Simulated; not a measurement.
Molecular dynamics, with input and output: C$_{2}$H$_{10}$GaN (part 1 of 4)

C$_{2}$H$_{10}$GaN, computed with UKS BLYP/def2-SVP.

The geometry comes from this level: PBE0-D4/def2-TZVP. Figures and captions count atoms from 1; the log counts them from 0 in places.

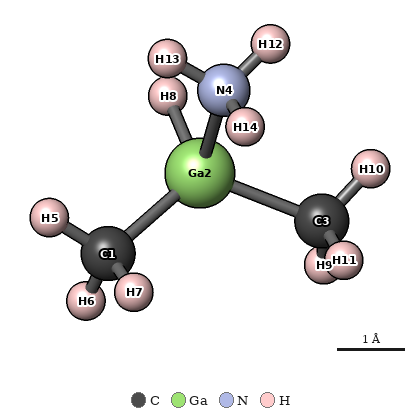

Fig. 1: The starting structure (ball-and-stick view, seen at a tilt; atoms are numbered from 1 in the order of the input). Sticks mark near contacts.

Input file
```yaml
crystal:
  periodic: [false, false, false]
  atoms:
    - {symbol: C, position_ang: [-0.928325, 1.087934, -1.296216]}
    - {symbol: Ga, position_ang: [-0.521436, 0.197389, 0.438725]}
    - {symbol: C, position_ang: [1.163436, 0.699611, 1.375518]}
    - {symbol: N, position_ang: [0.070556, -1.755985, -0.309096]}
    - {symbol: H, position_ang: [-1.718520, 0.575334, -1.852110]}
    - {symbol: H, position_ang: [-1.273337, 2.111435, -1.123499]}
    - {symbol: H, position_ang: [-0.045139, 1.153335, -1.939099]}
    - {symbol: H, position_ang: [-1.745975, -0.300857, 1.325037]}
    - {symbol: H, position_ang: [1.054155, 1.679146, 1.849849]}
    - {symbol: H, position_ang: [1.427442, -0.008871, 2.165809]}
    - {symbol: H, position_ang: [2.009164, 0.772259, 0.684846]}
    - {symbol: H, position_ang: [0.324979, -2.366401, 0.458790]}
    - {symbol: H, position_ang: [-0.694533, -2.187532, -0.814443]}
    - {symbol: H, position_ang: [0.864633, -1.685997, -0.935112]}
basis:
  gaussian: {orbitals: def2-SVP}
magnetization: {spin_polarized: true, initial_magnetization: 0}
hamiltonian: {xc: {name: BLYP}}
md: {timestep: 2 fs, n_steps: 50, ensemble: nvt_nose_hoover, temperature: 500, initial_velocities: maxwell_boltzmann, seed: 168}
```

Run on 4 threads of Arm Neoverse V1, 23 GiB of memory available, shared host.

Launch command:
```bash
dft run in.yaml --threads 4 --pin off --events-out ev --progress --plain --max-ram 10444MiB
```

What the program printed
```
Functional definition: BLYP
  name "BLYP"
  cite "Becke, Phys. Rev. A 38, 3098 (1988) doi:10.1103/PhysRevA.38.3098"
  cite "Lee, Yang & Parr, Phys. Rev. B 37, 785 (1988) doi:10.1103/PhysRevB.37.785"
  parameter beta = 0.0042
  parameter a = 0.04918
  parameter b = 0.132
  parameter c = 0.2533
  parameter d = 0.349
  exchange = b88_x(beta = beta)
  correlation = lyp_c(a = a, b = b, c = c, d = d)
1423 factors; their error is unknown
mean field evaluation 1: about -56072.9702 eV, gradient 7.2e1 eV
mean field evaluation 2: about -56032.8553 eV, gradient 1.1e2 eV
mean field evaluation 4: about -56095.3971 eV, gradient 6.7e0 eV
mean field evaluation 8: about -56095.6113 eV, gradient 2.1e-1 eV
mean field evaluation 16: about -56095.5547 eV, gradient 1.7e-4 eV
mean field -56095.55468413 eV, -2061.4736117092 hartree, gradient 2.9e-5 eV, S^2 0.000000; 0 other end points of the search recorded, 0 dependent functions left out
the calculation of the forces begins
reference -56095.55504118 eV, -2061.4736248306 hartree; 30, 30 occupied and 94, 94 virtual orbitals, 1423 factors
md step     0: t =     0.00 fs  T =   500.0 K  F+E_penalty+E_count = -56095.55468413 eV  E_kin = 0.775560 eV  conserved = -56094.77912414 eV  (29 SCF iters)
these checks for a lower state are left out or cut short: starts, cluster_reference, orbital_swaps, neighbouring_geometries, increment
1423 factors; their error is unknown
mean field -56095.32486853 eV, -2061.4651661415 hartree, gradient 2.5e-5 eV, S^2 0.000000; 0 other end points of the search recorded, 0 dependent functions left out
the calculation of the forces begins
reference -56095.32522846 eV, -2061.4651793690 hartree; 30, 30 occupied and 94, 94 virtual orbitals, 1423 factors
md step     1: t =     2.00 fs  T =   393.5 K  F+E_penalty+E_count = -56095.32486853 eV  E_kin = 0.610390 eV  conserved = -56094.71449183 eV  (29 SCF iters)
[... from here on the SCF iterations and repeated set-up lines of each step are left out, up to the last step ...]
md step     2: t =     4.00 fs  T =   324.5 K  F+E_penalty+E_count = -56095.24378979 eV  E_kin = 0.503371 eV  conserved = -56094.74053087 eV  (30 SCF iters)
md step     3: t =     6.00 fs  T =   277.0 K  F+E_penalty+E_count = -56095.16551833 eV  E_kin = 0.429692 eV  conserved = -56094.73615132 eV  (30 SCF iters)
md step     4: t =     8.00 fs  T =   270.3 K  F+E_penalty+E_count = -56095.14090026 eV  E_kin = 0.419229 eV  conserved = -56094.72233973 eV  (30 SCF iters)
md step     5: t =    10.00 fs  T =   341.9 K  F+E_penalty+E_count = -56095.27984223 eV  E_kin = 0.530384 eV  conserved = -56094.75068303 eV  (30 SCF iters)
md step     6: t =    12.00 fs  T =   295.2 K  F+E_penalty+E_count = -56095.18342967 eV  E_kin = 0.457846 eV  conserved = -56094.72751957 eV  (29 SCF iters)
md step     7: t =    14.00 fs  T =   270.9 K  F+E_penalty+E_count = -56095.16538825 eV  E_kin = 0.420220 eV  conserved = -56094.74787897 eV  (30 SCF iters)
md step     8: t =    16.00 fs  T =   247.7 K  F+E_penalty+E_count = -56095.10817396 eV  E_kin = 0.384194 eV  conserved = -56094.72755042 eV  (30 SCF iters)
md step     9: t =    18.00 fs  T =   262.3 K  F+E_penalty+E_count = -56095.13607712 eV  E_kin = 0.406788 eV  conserved = -56094.73386743 eV  (30 SCF iters)
md step    10: t =    20.00 fs  T =   358.1 K  F+E_penalty+E_count = -56095.29030488 eV  E_kin = 0.555510 eV  conserved = -56094.74078296 eV  (30 SCF iters)
md step    11: t =    22.00 fs  T =   399.2 K  F+E_penalty+E_count = -56095.36788169 eV  E_kin = 0.619190 eV  conserved = -56094.75654229 eV  (29 SCF iters)
md step    12: t =    24.00 fs  T =   366.0 K  F+E_penalty+E_count = -56095.29170523 eV  E_kin = 0.567659 eV  conserved = -56094.73388844 eV  (29 SCF iters)
md step    13: t =    26.00 fs  T =   336.7 K  F+E_penalty+E_count = -56095.25383974 eV  E_kin = 0.522239 eV  conserved = -56094.74339685 eV  (29 SCF iters)
md step    14: t =    28.00 fs  T =   264.1 K  F+E_penalty+E_count = -56095.11478422 eV  E_kin = 0.409579 eV  conserved = -56094.71880217 eV  (29 SCF iters)
md step    15: t =    30.00 fs  T =   269.8 K  F+E_penalty+E_count = -56095.13673449 eV  E_kin = 0.418538 eV  conserved = -56094.73355691 eV  (30 SCF iters)
md step    16: t =    32.00 fs  T =   278.4 K  F+E_penalty+E_count = -56095.16603959 eV  E_kin = 0.431838 eV  conserved = -56094.75153890 eV  (30 SCF iters)
md step    17: t =    34.00 fs  T =   227.6 K  F+E_penalty+E_count = -56095.03931946 eV  E_kin = 0.353012 eV  conserved = -56094.70561928 eV  (30 SCF iters)
md step    18: t =    36.00 fs  T =   239.3 K  F+E_penalty+E_count = -56095.10118551 eV  E_kin = 0.371218 eV  conserved = -56094.75127000 eV  (30 SCF iters)
md step    19: t =    38.00 fs  T =   202.2 K  F+E_penalty+E_count = -56095.01351252 eV  E_kin = 0.313574 eV  conserved = -56094.72327758 eV  (31 SCF iters)
md step    20: t =    40.00 fs  T =   227.1 K  F+E_penalty+E_count = -56095.05096761 eV  E_kin = 0.352333 eV  conserved = -56094.72412621 eV  (30 SCF iters)
md step    21: t =    42.00 fs  T =   309.8 K  F+E_penalty+E_count = -56095.19572952 eV  E_kin = 0.480498 eV  conserved = -56094.74361179 eV  (30 SCF iters)
md step    22: t =    44.00 fs  T =   313.3 K  F+E_penalty+E_count = -56095.18491062 eV  E_kin = 0.485904 eV  conserved = -56094.73090850 eV  (30 SCF iters)
md step    23: t =    46.00 fs  T =   322.7 K  F+E_penalty+E_count = -56095.20257902 eV  E_kin = 0.500543 eV  conserved = -56094.73770231 eV  (29 SCF iters)
md step    24: t =    48.00 fs  T =   330.5 K  F+E_penalty+E_count = -56095.22023929 eV  E_kin = 0.512695 eV  conserved = -56094.74724445 eV  (30 SCF iters)
md step    25: t =    50.00 fs  T =   270.2 K  F+E_penalty+E_count = -56095.09256509 eV  E_kin = 0.419124 eV  conserved = -56094.71700256 eV  (29 SCF iters)
md step    26: t =    52.00 fs  T =   310.1 K  F+E_penalty+E_count = -56095.17808416 eV  E_kin = 0.480972 eV  conserved = -56094.74458756 eV  (29 SCF iters)
md step    27: t =    54.00 fs  T =   238.7 K  F+E_penalty+E_count = -56095.06851280 eV  E_kin = 0.370252 eV  conserved = -56094.74959075 eV  (31 SCF iters)
md step    28: t =    56.00 fs  T =   165.4 K  F+E_penalty+E_count = -56094.91475411 eV  E_kin = 0.256610 eV  conserved = -56094.71245545 eV  (30 SCF iters)
md step    29: t =    58.00 fs  T =   205.5 K  F+E_penalty+E_count = -56095.00749178 eV  E_kin = 0.318794 eV  conserved = -56094.74591667 eV  (31 SCF iters)
md step    30: t =    60.00 fs  T =   155.5 K  F+E_penalty+E_count = -56094.88278472 eV  E_kin = 0.241173 eV  conserved = -56094.70180254 eV  (30 SCF iters)
md step    31: t =    62.00 fs  T =   249.5 K  F+E_penalty+E_count = -56095.06787501 eV  E_kin = 0.386968 eV  conserved = -56094.74461978 eV  (30 SCF iters)
md step    32: t =    64.00 fs  T =   260.7 K  F+E_penalty+E_count = -56095.06725155 eV  E_kin = 0.404359 eV  conserved = -56094.73121353 eV  (30 SCF iters)
md step    33: t =    66.00 fs  T =   221.1 K  F+E_penalty+E_count = -56094.97481110 eV  E_kin = 0.343025 eV  conserved = -56094.70461427 eV  (30 SCF iters)
md step    34: t =    68.00 fs  T =   274.9 K  F+E_penalty+E_count = -56095.09728629 eV  E_kin = 0.426426 eV  conserved = -56094.74850464 eV  (31 SCF iters)
md step    35: t =    70.00 fs  T =   283.6 K  F+E_penalty+E_count = -56095.07655008 eV  E_kin = 0.439841 eV  conserved = -56094.71993576 eV  (30 SCF iters)
md step    36: t =    72.00 fs  T =   311.8 K  F+E_penalty+E_count = -56095.12745893 eV  E_kin = 0.483600 eV  conserved = -56094.73319164 eV  (30 SCF iters)
md step    37: t =    74.00 fs  T =   339.2 K  F+E_penalty+E_count = -56095.17880523 eV  E_kin = 0.526085 eV  conserved = -56094.74886797 eV  (30 SCF iters)
md step    38: t =    76.00 fs  T =   216.9 K  F+E_penalty+E_count = -56094.95028715 eV  E_kin = 0.336425 eV  conserved = -56094.71593441 eV  (30 SCF iters)
md step    39: t =    78.00 fs  T =   170.9 K  F+E_penalty+E_count = -56094.89079427 eV  E_kin = 0.265018 eV  conserved = -56094.73209265 eV  (30 SCF iters)
md step    40: t =    80.00 fs  T =   215.5 K  F+E_penalty+E_count = -56094.96553741 eV  E_kin = 0.334306 eV  conserved = -56094.74190773 eV  (31 SCF iters)
md step    41: t =    82.00 fs  T =   204.3 K  F+E_penalty+E_count = -56094.89836336 eV  E_kin = 0.316891 eV  conserved = -56094.69699936 eV  (30 SCF iters)
md step    42: t =    84.00 fs  T =   329.9 K  F+E_penalty+E_count = -56095.15694377 eV  E_kin = 0.511708 eV  conserved = -56094.76706196 eV  (30 SCF iters)
md step    43: t =    86.00 fs  T =   260.8 K  F+E_penalty+E_count = -56095.00058092 eV  E_kin = 0.404542 eV  conserved = -56094.72489807 eV  (31 SCF iters)
md step    44: t =    88.00 fs  T =   259.6 K  F+E_penalty+E_count = -56094.98396388 eV  E_kin = 0.402653 eV  conserved = -56094.71643211 eV  (30 SCF iters)
md step    45: t =    90.00 fs  T =   332.5 K  F+E_penalty+E_count = -56095.12103484 eV  E_kin = 0.515775 eV  conserved = -56094.74756691 eV  (30 SCF iters)
md step    46: t =    92.00 fs  T =   311.9 K  F+E_penalty+E_count = -56095.03322199 eV  E_kin = 0.483834 eV  conserved = -56094.69952908 eV  (30 SCF iters)
md step    47: t =    94.00 fs  T =   408.3 K  F+E_penalty+E_count = -56095.21617926 eV  E_kin = 0.633366 eV  conserved = -56094.74168935 eV  (30 SCF iters)
md step    48: t =    96.00 fs  T =   354.2 K  F+E_penalty+E_count = -56095.11258516 eV  E_kin = 0.549381 eV  conserved = -56094.73124759 eV  (30 SCF iters)
md step    49: t =    98.00 fs  T =   262.6 K  F+E_penalty+E_count = -56094.92685451 eV  E_kin = 0.407394 eV  conserved = -56094.69486457 eV  (30 SCF iters)
these checks for a lower state are left out or cut short: starts, cluster_reference, orbital_swaps, neighbouring_geometries, increment
1423 factors; their error is unknown
mean field -56094.95458255 eV, -2061.4515583830 hartree, gradient 2.7e-5 eV, S^2 0.000000; 0 other end points of the search recorded, 0 dependent functions left out
the calculation of the forces begins
reference -56094.95495106 eV, -2061.4515719255 hartree; 30, 30 occupied and 94, 94 virtual orbitals, 1423 factors
1423 factors; their error is unknown
mean field evaluation 416: about -56095.0094 eV, gradient 3.1e-1 eV
mean field -56094.95458255 eV, -2061.4515583830 hartree, gradient 2.6e-5 eV, S^2 0.000000; 1 other end points of the search recorded, 0 dependent functions left out
the calculation of the forces begins
reference -56094.95495106 eV, -2061.4515719255 hartree; 30, 30 occupied and 94, 94 virtual orbitals, 1423 factors
md step    50: t =   100.00 fs  T =   261.3 K  F+E_penalty+E_count = -56094.95458255 eV  E_kin = 0.405324 eV  conserved = -56094.73089783 eV  (32 SCF iters)
```

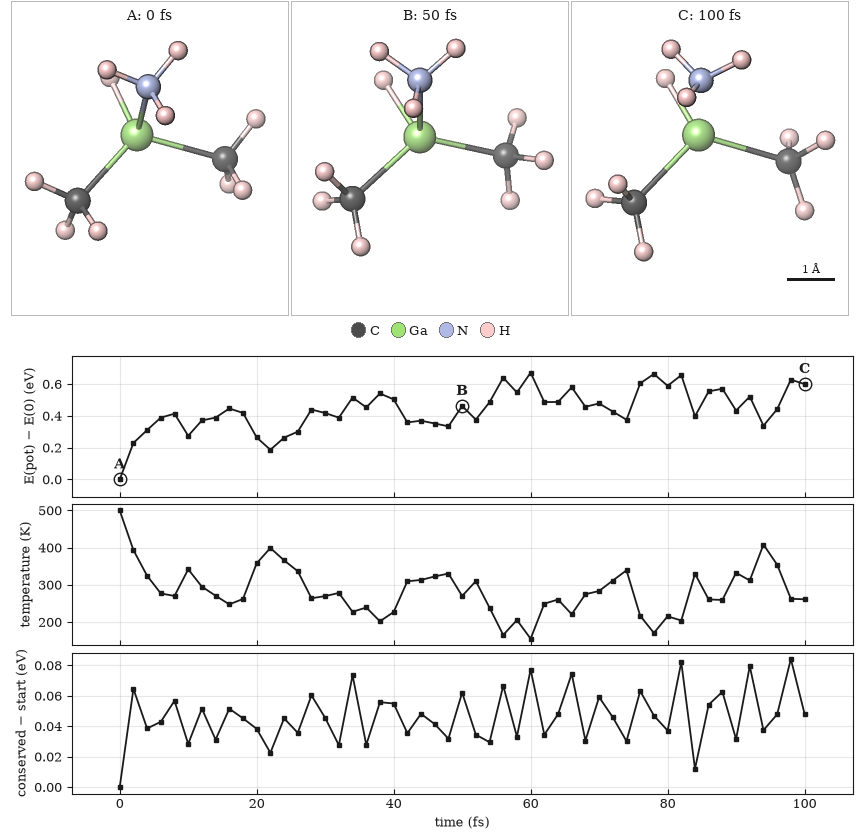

Fig. 2: Frames of the molecular dynamics (ball-and-stick, seen at a tilt) above the curves, on which the letters mark them. The trajectory kept here has 51 frames over 100 fs. The temperature starts at 500 K, ranges from 155 to 500 K and averages 264 K over the second half. The potential energy ends 0.600 eV above its first value. The conserved quantity stays within 0.084 eV. After an unweighted best fit of the last frame on the first, the root-mean-square displacement is 0.76 Å, and H10 has moved furthest (1.24 Å).

```
Total energy: -56094.95495106 eV, -2061.4515719255 hartree
Atom 0 at    -0.994318     1.141998    -1.346291 Å, force     0.114852    -0.856300     0.817606 eV/Å
Atom 1 at    -0.479164     0.204079     0.455574 Å, force     1.084310     1.166277    -1.151639 eV/Å
Atom 2 at     1.187421     0.848352     1.520449 Å, force    -0.104927    -0.673916     0.381460 eV/Å
Atom 3 at    -0.028304    -1.927983    -0.466701 Å, force     2.314600     0.645134     1.387522 eV/Å
Atom 4 at    -1.060282     0.292489    -2.032215 Å, force    -0.197273    -0.449089    -0.536649 eV/Å
Atom 5 at    -2.015600     1.503125    -1.215090 Å, force    -0.570791     0.325708    -0.026564 eV/Å
Atom 6 at    -0.406767     1.895814    -1.878178 Å, force     0.484642     0.409352     0.221837 eV/Å
Atom 7 at    -1.759273    -0.355445     1.199985 Å, force    -0.053530    -0.198061     0.233108 eV/Å
Atom 8 at     1.802591     1.742476     1.240015 Å, force    -0.784235    -0.022451    -0.170551 eV/Å
Atom 9 at     0.658150     1.010894     2.506481 Å, force     0.833037     0.066913    -0.229681 eV/Å
Atom 10 at     1.988009     0.059312     1.638617 Å, force    -0.663023     0.084679     0.207680 eV/Å
Atom 11 at     0.728757    -2.544126    -0.094497 Å, force    -0.704055     0.322870     0.735872 eV/Å
Atom 12 at    -0.930394    -2.255656    -0.226629 Å, force    -1.474140    -1.112907     0.409164 eV/Å
Atom 13 at     0.148012    -2.096269    -1.424065 Å, force    -0.279468     0.291792    -2.279164 eV/Å
Dipole moment:     0.184141    -0.921090    -0.292757 e Å
```

Trajectory as extended XYZ (Å, eV, eV/Å), 51 frames, from step=0 to step=50
```
14
Properties=species:S:1:pos:R:3:forces:R:3 step=0 time_fs=0.0 energy=-56095.55468 temperature=500.0
C    -0.9283    1.0879   -1.2962    0.0351  -0.1060   0.1589
Ga   -0.5214    0.1974    0.4387   -0.2080   0.0668   0.1724
C     1.1634    0.6996    1.3755   -0.1581  -0.0701  -0.0884
N     0.0706   -1.7560   -0.3091   -0.1410   0.4366   0.1740
H    -1.7185    0.5753   -1.8521   -0.4050  -0.2438  -0.2948
H    -1.2733    2.1114   -1.1235   -0.1784   0.5142   0.0820
H    -0.0451    1.1533   -1.9391    0.4401   0.0433  -0.3334
H    -1.7460   -0.3009    1.3250   -0.1419  -0.0539   0.1035
H     1.0542    1.6791    1.8498   -0.0516   0.4906   0.2441
H     1.4274   -0.0089    2.1658    0.1473  -0.3465   0.4106
H     2.0092    0.7723    0.6848    0.4356   0.0444  -0.3394
H     0.3250   -2.3664    0.4588    0.1785  -0.4491   0.4912
H    -0.6945   -2.1875   -0.8144   -0.4936  -0.3309  -0.3489
H     0.8646   -1.6860   -0.9351    0.5409   0.0044  -0.4320
14
Properties=species:S:1:pos:R:3:forces:R:3 step=1 time_fs=2.0 energy=-56095.32487 temperature=393.5
C    -0.9361    1.0806   -1.2993    1.9239   2.3430   1.1904
Ga   -0.5172    0.1947    0.4372    0.0582   0.3819  -0.0297
C     1.1666    0.7163    1.3800   -0.2825  -0.6843   1.2004
N     0.0614   -1.7486   -0.3127    0.0261  -1.0478   1.2665
H    -1.6537    0.5655   -1.8298   -2.3733  -1.4081  -1.5504
H    -1.3104    2.1370   -1.0932    0.1736  -0.7786  -0.2254
H    -0.0652    1.1920   -1.9881    0.0502   0.0293   0.2244
H    -1.7091   -0.3204    1.3226   -0.3549  -0.1077   0.2445
H     1.1008    1.6884    1.8998   -0.1197   0.2739  -0.0921
H     1.3065   -0.0272    2.2398    0.3153   0.4875  -0.8513
H     2.0250    0.7614    0.6966    0.4242  -0.1608  -0.0193
H     0.2872   -2.3959    0.5167    0.1079   0.9547  -1.4454
H    -0.7054   -2.2122   -0.8052   -0.3843  -0.0569  -0.1355
H     0.8199   -1.6757   -0.9993    0.4353  -0.2261   0.2230
14
Properties=species:S:1:pos:R:3:forces:R:3 step=2 time_fs=4.0 energy=-56095.24379 temperature=324.5
C    -0.9378    1.0808   -1.2985    0.2851   1.2073  -0.4593
Ga   -0.5130    0.1923    0.4356    0.1551   0.5774  -0.1084
C     1.1688    0.7307    1.3884   -0.1695  -0.5063   1.6092
N     0.0523   -1.7441   -0.3128   -0.3460  -1.3796  -0.0011
H    -1.6797    0.5017   -1.8669   -0.5288   0.0542  -0.1249
H    -1.3409    2.1327   -1.0715    0.1800  -1.0223  -0.3688
H    -0.0834    1.2317   -2.0285   -0.2595  -0.0635   0.6187
H    -1.6858   -0.3440    1.3296   -0.3896  -0.0890   0.2586
H     1.1429    1.7082    1.9462   -0.1573  -0.2164  -0.5355
H     1.1977   -0.0269    2.2812    0.6771   0.7457  -1.3302
H     2.0570    0.7444    0.7077   -0.0581  -0.2866   0.5155
H     0.2535   -2.3888    0.5193    0.4421   0.8571  -1.3861
H    -0.7310   -2.2390   -0.8012    0.2247   0.4987   0.2947
H     0.7919   -1.6740   -1.0550   -0.0553  -0.3765   1.0176
```

The run behind this (14 atoms in its input) needed 1.8 min on 4 threads of Arm Neoverse V1. The machine was shared, so the time is rough. The program was a development build.
